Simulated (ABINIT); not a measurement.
# Band structure of NaF

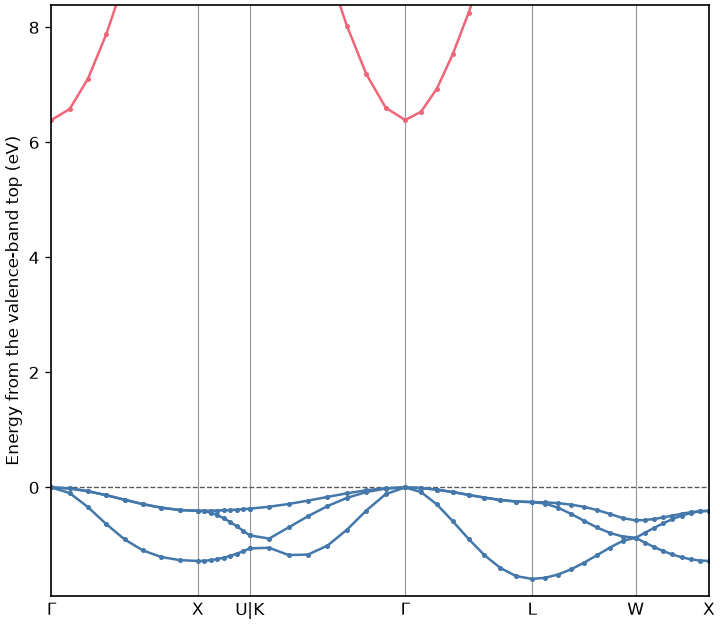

Villiaumite (NaF) in the cubic space group Fm3̄m, a = 4.620 Å. The bands below were calculated in ABINIT with the PBE functional (a plane-wave cutoff of 1034 eV). Dots are the computed points. Zero is the top of the valence band.

Both band edges lie at Γ on this path. The smallest gap on the path, 6.39 eV, is a vertical one to within 0.01 eV. The uppermost set of filled bands, three in number, spans 1.6 eV on these lines. Gaps from PBE tend to fall short of measured ones, often by a third or more.

Measured cost of this study's runs, whether or not they are used above (ABINIT, PBE, NaF, 2 atoms, cutoff 38 Ha), all on 8 MPI ranks of Intel Xeon 6975P-C (Granite Rapids), shared host:

| run | k-mesh | wall time |
| --- | --- | --- |
| SCF | 8×8×8 | 5.1 s |
| bands | – | 2.9 s |

Each time is that of one step. Some steps read the files of earlier runs, which need not all be listed here.
